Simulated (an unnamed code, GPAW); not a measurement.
# Polarisability and absorbance of two-dimensional TiSeS (model structure), part 2 of 2

A sheet has no bulk dielectric constant, so the results for TiSeS (model structure) are given per area. The cell was made here by substitution or stacking, whether or not such a phase is known. The cell is first relaxed with the unnamed code.

GPAW 26.7.0; DFT, PBE, plane-wave PAW (GPAW data sets), scalar-relativistic, RPA, optical limit.

So far: The starting structure; Relaxation.

## 3. Ground state

First the ground state: is it a metal or has it a gap?

This step: DFT, PBE, plane-wave PAW (GPAW data sets), scalar-relativistic, ground state (GPAW 26.7.0).

The cell differs from the one that the last finished run ended in (c 29.611 → 18.803 Å).

Input file gs.py:

```python
from ase import Atoms
from ase.dft.bandgap import bandgap
from gpaw import GPAW, PW, FermiDirac

atoms = Atoms(['Se', 'Ti', 'S'],
              cell=[[3.468972018693, 0.000000002814, 0.000000000000],
                    [-1.734486011784, 3.004217891798, 0.000000000000],
                    [0.000000000000, 0.000000000000, 18.803164280000]],
              scaled_positions=[[0.666666666667, 0.333333333333, 0.579086738300],
                                [0.000000000000, 1.000000000000, 0.492326804700],
                                [0.333333333333, 0.666666666667, 0.420913261700]],
              pbc=[True, True, False])
atoms.calc = GPAW(mode=PW(500), xc='PBE', kpts={'size': (7, 7, 1), 'gamma': True},
                  occupations=FermiDirac(0.05), maxiter=150, txt='gs.txt')
print('energy (eV)', atoms.get_potential_energy())
print('Fermi level (eV)', atoms.calc.get_fermi_level())
print('valence electrons', atoms.calc.get_number_of_electrons())
print('gap (eV)', bandgap(atoms.calc, output=None)[0])
print('direct gap (eV)', bandgap(atoms.calc, direct=True, output=None)[0])
atoms.calc.write('gs.gpw')
```

Launch:

```
> OMP_NUM_THREADS=1 python gs.py
```

Numbers of over 12 decimals in the logs are rounded to 6 here.

Log:

```text
__  _  _
 | _ |_)|_||  |
 |__||  | ||/\| - 26.7.0

Versions:
  Python: 3.12.14
  ASE:    3.29.0
  Numpy:  2.5.5
  Scipy:  1.18.1
  Libxc:  7.0.0

Input parameters:
  mode=PW(ecut=500.0),
  kpts=MonkhorstPack(size=(7, 7, 1), gamma=True),
  maxiter=150,
  occupations=Occupations(name='fermi-dirac', width=0.05, fixmagmom=False),
  xc=XC(name='PBE')

Diagonalizing LCAO Hamiltonian
Converting LCAO to pw mode

                Se
        Ti

            S

Atoms  # Å, Bohr magnetons
|   | symbol |         x |        y |         z |    initial magnetic moments |
| 0 |     Se |  1.734486 | 1.001406 | 10.888663 | ( 0.0000,  0.0000,  0.0000) |
| 1 |     Ti | -1.734486 | 3.004218 |  9.257302 | ( 0.0000,  0.0000,  0.0000) |
| 2 |      S | -0.000000 | 2.002812 |  7.914501 | ( 0.0000,  0.0000,  0.0000) |

Unit cell  # Å
| periodic |         x |        y |         z |   lengths |     angles |
|      yes |  3.468972 | 0.000000 |  0.000000 |  3.468972 |  90.000000 |
|      yes | -1.734486 | 3.004218 |  0.000000 |  3.468972 |  90.000000 |
|       no |  0.000000 | 0.000000 | 18.803164 | 18.803164 | 120.000000 |

Number of symmetries: 6
Symmetry operations  # r_c * U_cc + t_c -> r_c
|   | kind |            matrix            |
| 0 |  σ   |  1, 1, 0,  0,-1, 0,  0, 0, 1 |
| 1 |  E   |  1, 0, 0,  0, 1, 0,  0, 0, 1 |
| 2 |  C3  |  0, 1, 0, -1,-1, 0,  0, 0, 1 |
| 3 |  σ   |  0,-1, 0, -1, 0, 0,  0, 0, 1 |
| 4 |  σ   | -1, 0, 0,  1, 1, 0,  0, 0, 1 |
| 5 |  C3  | -1,-1, 0,  1, 0, 0,  0, 0, 1 |

BZ-sampling:
  Number of BZ points: 49
  Number of IBZ points: 8

  Monkhorst-Pack size: [7, 7, 1]
  Monkhorst-Pack shift: [0, 0, 0]

K-points  # in reciprocal-cell coordinates
|   |                                coordinates |     weight |
| 0 | (  0.00000000,   0.00000000,   0.00000000) | 0.02040816 |
| 1 | (  0.14285714,   0.00000000,   0.00000000) | 0.12244898 |
| 2 | (  0.28571429,  -0.14285714,   0.00000000) | 0.12244898 |
| 3 | (  0.28571429,   0.00000000,   0.00000000) | 0.12244898 |
| 4 | (  0.42857143,  -0.14285714,   0.00000000) | 0.24489796 |
| 5 | (  0.42857143,   0.00000000,   0.00000000) | 0.12244898 |
| 6 | (  0.42857143,   0.28571429,   0.00000000) | 0.12244898 |
| 7 | (  0.42857143,   0.42857143,   0.00000000) | 0.12244898 |

Plane wave coefficients: 4997
Cutoff: 500.0 eV

Spin-components: 1 (collinear spins)
Bands:           19
Projectors:      16
Spin-degeneracy: 2
Datatype:        complex128

Parallelization:
  kpt:    1
  domain: 1
  band:   1

Density:
  Valence electrons: 24.0
  Components: 1
  Grid points: [18 18 98]
  Charge: 0.0  # |e|

Potential:
  Grid points: [18 18 98]

species:
  Se:
    name:    Selenium
    id:
    Z:       34.0
    valence: 6
    core:    28
    charge:  0.0  # [|e|]
    compensation charges:
      type: gauss
      rc: 0.27  # [Å]
      lmax: 2
    cutoffs:
      filter: 1.77  # [Å]
      core: 2.67  # [Å]
    projectors
    | kind |    occ | energy [eV] | rcut [Å] |
    |   4s |  2.000 |     -17.277 |    0.847 |
    |   4p |  4.000 |      -6.512 |    1.005 |
    |    s |        |       9.935 |    0.847 |
    |    p |        |      20.699 |    1.005 |
    |    d |        |       0.000 |    0.847 |

    Using partial waves for Se as LCAO basis

  Ti:
    name:    Titanium
    id:
    Z:       22.0
    valence: 12
    core:    10
    charge:  0.0  # [|e|]
    compensation charges:
      type: gauss
      rc: 0.38  # [Å]
      lmax: 2
    cutoffs:
      filter: 2.23  # [Å]
      core: 1.02  # [Å]
    projectors
    | kind |    occ | energy [eV] | rcut [Å] |
    |   3s |  2.000 |     -62.623 |    1.270 |
    |   4s |  2.000 |      -4.466 |    1.270 |
    |   3p |  6.000 |     -38.862 |    1.058 |
    |   4p |  0.000 |      -1.466 |    1.058 |
    |   3d |  2.000 |      -4.258 |    1.058 |
    |    d |        |      22.953 |    1.058 |

    Using partial waves for Ti as LCAO basis

  S:
    name:    Sulfur
    id:
    Z:       16.0
    valence: 6
    core:    10
    charge:  0.0  # [|e|]
    compensation charges:
      type: gauss
      rc: 0.24  # [Å]
      lmax: 2
    cutoffs:
      filter: 1.77  # [Å]
      core: 1.66  # [Å]
    projectors
    | kind |    occ | energy [eV] | rcut [Å] |
    |   3s |  2.000 |     -17.254 |    0.974 |
    |   3p |  4.000 |      -7.008 |    0.979 |
    |    s |        |       9.957 |    0.974 |
    |    p |        |      20.203 |    0.979 |
    |    d |        |       0.000 |    0.900 |

    Using partial waves for S as LCAO basis

Reference energy: -100185.166310  # eV

eigensolver:
  PPCG
  Converge bands: occupied
  niter=2

density mixing:
  MSR1-Mixer
  Pratt-step length: 0.05
  Maximum mixing coefficient: 0.75
  Old densities: 10
  SVD Regularization: 0.005
  Good broyden scale: 1.0
  Trust region scale: 1.0
  Backstep threshold: 4.0
  History deletion threshold: 6.0
  Fourier metric: weight=20.0, sigma=0.015

occupation numbers:
  Fermi-Dirac:
    width: 0.0500  # eV

poisson solver:
  ecut: 4000.0  # eV

xc functional:
  name: PBE with 2 nearest neighbor stencil

convergence criteria:
- Maximum [total energy] change in last 3 cyles: 0.0005 eV / valence electron
- Maximum integral of absolute [dens]ity change: 0.0001 electrons / valence electron
- Maximum integral of absolute [eigenst]ate change: 4e-08 eV^2 / valence electron
maximum number of iterations: 150

SCF iterations
|iter     |      energy | eigst |  dens |
|iter:   1||  -18.470754 | +0.05 |       |
|iter:   2||  -18.276570 | -1.79 | -1.07 |
|iter:   3||  -17.893216 | -1.52 | -1.14 |
|iter:   4||  -17.920718 | -1.90 | -1.47 |
|iter:   5||  -17.873352 | -2.11 | -1.60 |
|iter:   6||  -17.873675 | -3.14 | -1.87 |
|iter:   7||  -17.873022c| -4.02 | -2.58 |
|iter:   8||  -17.872999c| -4.82 | -3.05 |
|iter:   9||  -17.872997c| -5.47 | -3.43 |
|iter:  10||  -17.872997c| -5.92 | -4.16c|
|iter:  11||  -17.872997c| -6.42 | -4.76c|
|iter:  12||  -17.872998c| -6.80 | -5.37c|
|iter:  13||  -17.872998c| -7.24 | -5.95c|
|iter:  14||  -17.872998c| -7.50c| -6.33c|

Converged in 14 steps
Energy contributions relative to reference atoms: (reference = -100185.166310)

Energy contributions:
  Kinetic:          21.404318
  Coulomb:         -23.549412
  Zero:              0.052619
  External:          0.000000
  Xc:              -15.776321
  Entropy:          -0.008402
  Spinorbit:         0.000000
  ----------------------------
  Free energy:     -17.877199
  Extrapolated:    -17.872998

dipole moment: (-4.997254, -9.906095, 0.006337)  # |e|*Ang

Fermi level: -1.807
Eigenvalues  # (at kpt = [0.000, 0.000, 0.000])
| band index |      eig [eV] | occ [0-2] |
|          0 |       -59.501 |     2.000 |
|        ... |               |           |
|          2 |       -35.710 |     2.000 |
|          3 |       -35.710 |     2.000 |
|          4 |       -15.502 |     2.000 |
|          5 |       -14.455 |     2.000 |
|          6 |        -6.447 |     2.000 |
|          7 |        -4.515 |     2.000 |
|          8 |        -4.515 |     2.000 |
|          9 |        -3.400 |     2.000 |
|         10 |        -1.485 |     0.003 |
|         11 |        -1.485 |     0.003 |
|         12 |        -1.396 |     0.001 |
|         13 |        -1.396 |     0.001 |
|         14 |        -0.830 |     0.000 |
|         15 |         1.691 |     0.000 |
|         16 |         1.691 |     0.000 |
|         17 |         2.931 |     0.000 |
|         18 |         3.370 |     0.000 |

No gap
No difference between direct/indirect transitions
vacuum-level: 3.634  # V

--- standard output ---
energy (eV) -17.872998
Fermi level (eV) -1.807345
valence electrons 24.0
gap (eV) 0.0
direct gap (eV) 0.0
```

Numbers from this step:

* energy: -17.87 eV
* Fermi energy: -1.807 eV
* electrons: 24

There are states at the Fermi level within the smearing, so the occupations stay smeared and the carriers get a Drude term.

## 4. Bands for the response

At the fixed density, many empty bands are solved on the mesh of the response, since the spectrum sums over them.

This step: DFT, PBE, plane-wave PAW (GPAW data sets), scalar-relativistic, bands at fixed density (GPAW 26.7.0).

Input file nscf.py:

```python
from ase.dft.bandgap import bandgap
from gpaw import GPAW, FermiDirac

calc = GPAW('gs.gpw').fixed_density(kpts={'size': (19, 19, 1), 'gamma': True}, nbands=53, convergence={'bands': 47},
                                    occupations=FermiDirac(0.05), txt='nscf.txt')
print('gap (eV)', bandgap(calc, output=None)[0])
print('direct gap (eV)', bandgap(calc, direct=True, output=None)[0])
print('top band over the Fermi level (eV)', min(calc.get_eigenvalues(kpt=k)[46] for k in range(len(calc.get_ibz_k_points()))) - calc.get_fermi_level())
calc.write('full.gpw', mode='all')
```

Launch:

```
> OMP_NUM_THREADS=1 python nscf.py
```

Log:

```text
Diagonalizing LCAO Hamiltonian
Converting LCAO to pw mode
convergence criteria:
- Maximum integral of absolute [eigenst]ate change: 4e-08 eV^2 / valence electron
maximum number of iterations: 150

SCF iterations
|iter     |      energy | eigst |  dens |
|iter:   1||             | +3.47 |       |
|iter:   2||             | +2.07 |       |
|iter:   3||             | +1.18 |       |
|iter:   4||             | +0.11 |       |
|iter:   5||             | -0.91 |       |
|iter:   6||             | -1.81 |       |
|iter:   7||             | -2.63 |       |
|iter:   8||             | -3.42 |       |
|iter:   9||             | -4.13 |       |
|iter:  10||             | -4.80 |       |
|iter:  11||             | -5.40 |       |
|iter:  12||             | -5.93 |       |
|iter:  13||             | -6.40 |       |
|iter:  14||             | -6.80 |       |
|iter:  15||             | -7.21 |       |
|iter:  16||             | -7.55c|       |
SCF steps: 16
  __  _  _
 | _ |_)|_||  |
 |__||  | ||/\| - 26.7.0

Versions:
  Python: 3.12.14
  ASE:    3.29.0
  Numpy:  2.5.5
  Scipy:  1.18.1
  Libxc:  7.0.0

Input parameters:
  mode=PW(ecut=500.0),
  convergence={'bands': 47},
  gpts=array([18, 18, 98]),
  kpts=MonkhorstPack(size=(19, 19, 1), gamma=True),
  maxiter=150,
  nbands=53,
  occupations=Occupations(name='fermi-dirac', width=0.05, fixmagmom=False),
  parallel={},
  xc=XC(name='PBE')

--- standard output ---
gap (eV) 0.0
direct gap (eV) 0.0
top band over the Fermi level (eV) 17.359316
```

## 5. Dielectric function, RPA

Transitions between filled and empty bands, summed over the zone, give the optical response, so mesh, band count and broadening shape it.

The induced potential is part of this response.

This step: DFT, PBE, plane-wave PAW (GPAW data sets), scalar-relativistic, RPA, optical limit (GPAW 26.7.0).

Input file df.py:

```python
from gpaw.response.df import DielectricFunction

df = DielectricFunction('full.gpw', frequencies={'type': 'nonlinear', 'domega0': 0.03, 'omega2': 8},
                        ecut=60,
                        eta=0.1,
                        nbands=47,
                        truncation='2D',
                        rate=0.1,
                        txt='df.txt')
for direction in ['x', 'z']:
    df.get_polarizability(xc='RPA', direction=direction, filename=f'df_{direction}.csv')
```

Launch:

```
> OMP_NUM_THREADS=1 python df.py
```

Log:

```text
Using integrator: PointIntegrator
NonLinearFrequencyDescriptor(from 0.000 to 79.533 eV, 519 points)
Nonperiodic BCs:  [False False  True]
Using integrator: PointIntegrator
NonLinearFrequencyDescriptor(from 0.000 to 79.533 eV, 519 points)
Nonperiodic BCs:  [False False  True]
Using integrator: PointIntegrator

Calculating chi0 body with:
    Ground state adapter containing:
    Number of spins: 1
    Number of kpoints: 361
    Number of irreducible kpoints: 40
    Number of completely occupied states: 10
    Number of partially occupied states: 14

    Linear response parametrization:
    q_c: [0.0, 0.0, 0.0]
    Number of frequency points: 519
    Planewave cutoff: 60.0
    Number of bands: 47
    Number of planewaves: 203
    Broadening (eta): 0.1

Integrating chi0 body.

Symmetries of q_c:
    Direct symmetries (Uq -> q): 6
    Indirect symmetries (TUq -> q): 6
In total 12 allowed symmetries.

40 groups of equivalent kpoints. 88.919668% reduction.

Integral kind: spectral function

Calculating chi0 optical extensions with:
    Ground state adapter containing:
    Number of spins: 1
    Number of kpoints: 361
    Number of irreducible kpoints: 40
    Number of completely occupied states: 10
    Number of partially occupied states: 14

    Linear response parametrization:
    Number of frequency points: 519
    Planewave cutoff: 60.0
    Number of bands: 47
    Number of planewaves: 203
    Broadening (eta): 0.1
Integrating chi0 head and wings.

Symmetries of q_c:
    Direct symmetries (Uq -> q): 6
    Indirect symmetries (TUq -> q): 6
In total 12 allowed symmetries.

40 groups of equivalent kpoints. 88.919668% reduction.

Integral kind: spectral function wings

Calculating drude chi0 with:
    Number of frequency points:519
    Plasma frequency decay rate: 0.1 eV

    Ground state adapter containing:
    Number of spins: 1
    Number of kpoints: 361
    Number of irreducible kpoints: 40
    Number of completely occupied states: 10
    Number of partially occupied states: 14

Symmetries of q_c:
    Direct symmetries (Uq -> q): 6
    Indirect symmetries (TUq -> q): 6
In total 12 allowed symmetries.

40 groups of equivalent kpoints. 88.919668% reduction.

Integral kind: intraband
Plasma frequency:
[[1.27-0.j 0.  -0.j 0.  -0.j]
 [0.  -0.j 1.27-0.j 0.  -0.j]
 [0.  -0.j 0.  -0.j 0.  -0.j]]
```

Numbers from this step:

```
strongest absorbance peak : 3.940 eV
peak absorbance           : 11.90 %
```

Some rows of df_x.csv (energy; Re and Im without local fields; Re and Im with them):

```text
0.000000, 262.052388, -0.000000, 261.382468, -0.000000
0.460735, 3.042618, 8.499709, 2.551978, 8.429989
0.943989, 7.108199, 9.704813, 6.581477, 9.343968
1.451455, -0.255094, 11.796947, 0.104816, 11.639447
1.984998, 0.279866, 3.339963, -0.152255, 3.193797
2.546682, 1.708910, 3.901389, 1.440866, 3.591310
3.138794, 2.212037, 3.303876, 1.937747, 3.090568
3.763875, 2.569728, 5.444330, 2.063922, 4.893652
4.424758, -0.556949, 4.672573, -0.329121, 4.336535
5.124608, -1.769456, 2.659714, -1.715434, 2.860054
5.866977, -1.390039, 1.830493, -1.478380, 1.800385
6.655862, -0.652238, 0.937809, -0.802114, 0.930885
7.495775, 0.527562, 1.454820, 0.299878, 1.372651
8.391833, 0.636739, 1.419060, 0.311048, 1.217331
9.349861, -0.085023, 2.107722, -0.314251, 1.747707
10.376517, -0.751289, 2.381707, -0.688138, 1.696586
11.479449, -0.977777, 1.462362, -0.789858, 0.957431
12.667487, -1.185130, 1.145957, -0.712049, 0.915845
13.950874, -1.205621, 0.841150, -0.608688, 0.784686
```

The absorbance of the free sheet, E ∥ x has structure finer than the step of the table below, so its rows give means over 0.5 eV, whole bins alone (the curve runs from 0.305 to 15.0 eV). Peaks (eV: height): 1.25: 11.6, 1.52: 10.7, 3.94: 11.9, 4.61: 11.8, 5.51: 9.10, 7.67: 7.16, 10.17: 10.8.

Table of absorbance of the free sheet, E ∥ x by photon energy; means over each step:

```
photon energy (eV)  absorbance of the free sheet, E ∥ x (%)
               1.0                                     6.62
               1.5                                     8.84
               2.0                                     3.95
               2.5                                     4.99
               3.0                                     5.71
               3.5                                     7.91
               4.0                                     11.1
               4.5                                     11.3
               5.0                                     9.62
               5.5                                     8.14
               6.0                                     5.80
               6.5                                     4.22
               7.0                                     3.65
               7.5                                     5.99
               8.0                                     6.03
               8.5                                     7.09
               9.0                                     9.02
               9.5                                     8.92
              10.0                                     9.87
              10.5                                     9.52
              11.0                                     7.90
              11.5                                     6.66
              12.0                                     6.41
              12.5                                     6.92
              13.0                                     5.97
              13.5                                     5.89
              14.0                                     6.42
              14.5                                     5.57
```

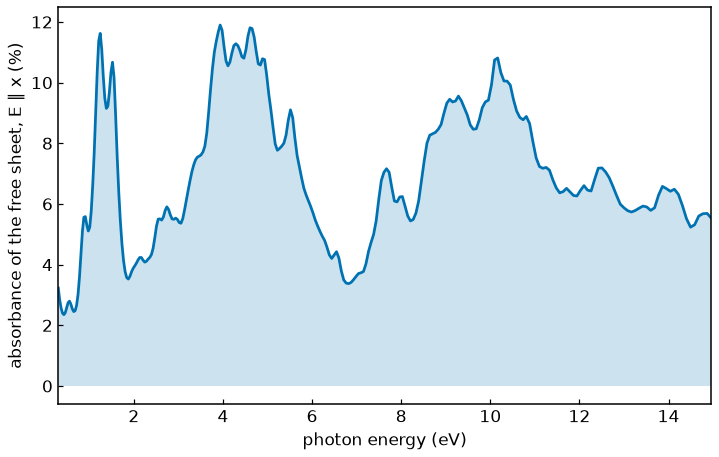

Absorbance of the free sheet, E ∥ x against photon energy.

The Im polarisability per area has structure finer than the step of the table below, so its rows give means over 0.5 eV, whole bins alone (the curve runs from 0.305 to 15.0 eV). Peaks (eV: height): E ∥ x 0.88: 10.5, 1.21: 16.7, 3.94: 5.41; E ∥ z 8.09: 0.136, 12.18: 0.249.

Im polarisability per area against photon energy; means over each step:

| photon energy (eV) | E ∥ x (Å) | E ∥ z (Å) |
| --- | --- | --- |
| 1.0 | 10.9 | 5.5e-4 |
| 1.5 | 10.5 | 0.00123 |
| 2.0 | 3.24 | 0.00220 |
| 2.5 | 3.29 | 0.00652 |
| 3.0 | 3.18 | 0.00673 |
| 3.5 | 3.86 | 0.00625 |
| 4.0 | 4.94 | 0.00921 |
| 4.5 | 4.46 | 0.00983 |
| 5.0 | 3.38 | 0.0108 |
| 5.5 | 2.54 | 0.0123 |
| 6.0 | 1.62 | 0.0222 |
| 6.5 | 1.07 | 0.0647 |
| 7.0 | 0.849 | 0.0574 |
| 7.5 | 1.33 | 0.0852 |
| 8.0 | 1.26 | 0.112 |
| 8.5 | 1.41 | 0.0972 |
| 9.0 | 1.73 | 0.0728 |
| 9.5 | 1.63 | 0.0682 |
| 10.0 | 1.72 | 0.110 |
| 10.5 | 1.58 | 0.139 |
| 11.0 | 1.23 | 0.152 |
| 11.5 | 0.977 | 0.189 |
| 12.0 | 0.898 | 0.221 |
| 12.5 | 0.937 | 0.217 |
| 13.0 | 0.769 | 0.201 |
| 13.5 | 0.729 | 0.189 |
| 14.0 | 0.771 | 0.179 |
| 14.5 | 0.640 | 0.180 |

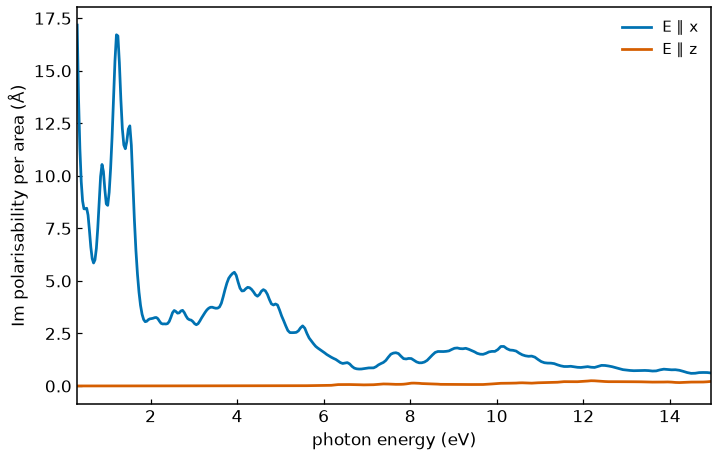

Im polarisability per area against photon energy.

Table of Re polarisability per area by photon energy:

```
photon energy (eV)  E ∥ x (Å)  E ∥ z (Å)
                 2    -0.0770      0.374
                 4      0.290      0.390
                 6      -1.38      0.444
                 8     -0.114      0.464
                10     -0.234      0.505
                12     -0.613      0.493
                14     -0.614      0.470
```

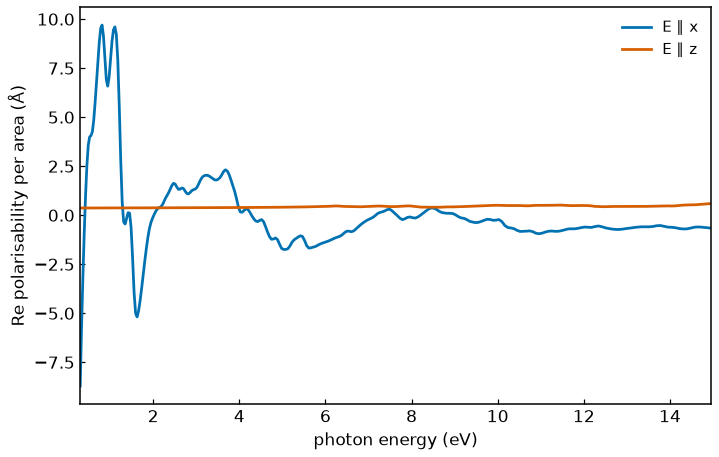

Re polarisability per area, plotted against photon energy.

## 6. Results

| Quantity | Value |
| --- | --- |
| strongest absorbance peak | 3.94 eV |
| peak absorbance | 11.9 % |

At this level (PBE, RPA) the TiSeS sheet is metallic or nearly so and absorbs 4.1 % of green light at normal incidence. In the base run the highest peak of the absorbance, the carriers’ rise at the lowest energies apart, is 11.9 % of normally incident light, at 3.94 eV (E ∥ x, up to 15 eV). The carriers' damping of 0.1 eV is typed, not computed; it shapes the response at the lowest energies. The run has no spin polarisation; magnetic order or correlation, untested here, could change the spectrum. The sum runs over mesh points, so small or evenly spaced maxima can still be ripples of the mesh. GPAW gives the polarisability directly, with the Coulomb interaction cut off across the sheet. In this version of GPAW the matrix elements of the optical limit are incomplete, which can lower ε − 1 by up to a tenth where first-row anions or d states rule, and shift it by more in d metals. GPAW's carrier term has the form −ωp²/(ω + i·rate)², which damps like twice the rate and fails at low energy, so the curves leave the lowest energies out.

[Machine, clock and banner lines and Python warnings are left out of the logs.]

[Logs are printed without paths, hosts, clocks, repeated set-up lines and the standing remarks that a program may print on its own settings, such as how far it seeks lower states.]

[Hosts, paths, dates, database ids (printed as entryN), source tags and the programs' standing remarks are cut or masked in the printed files.]
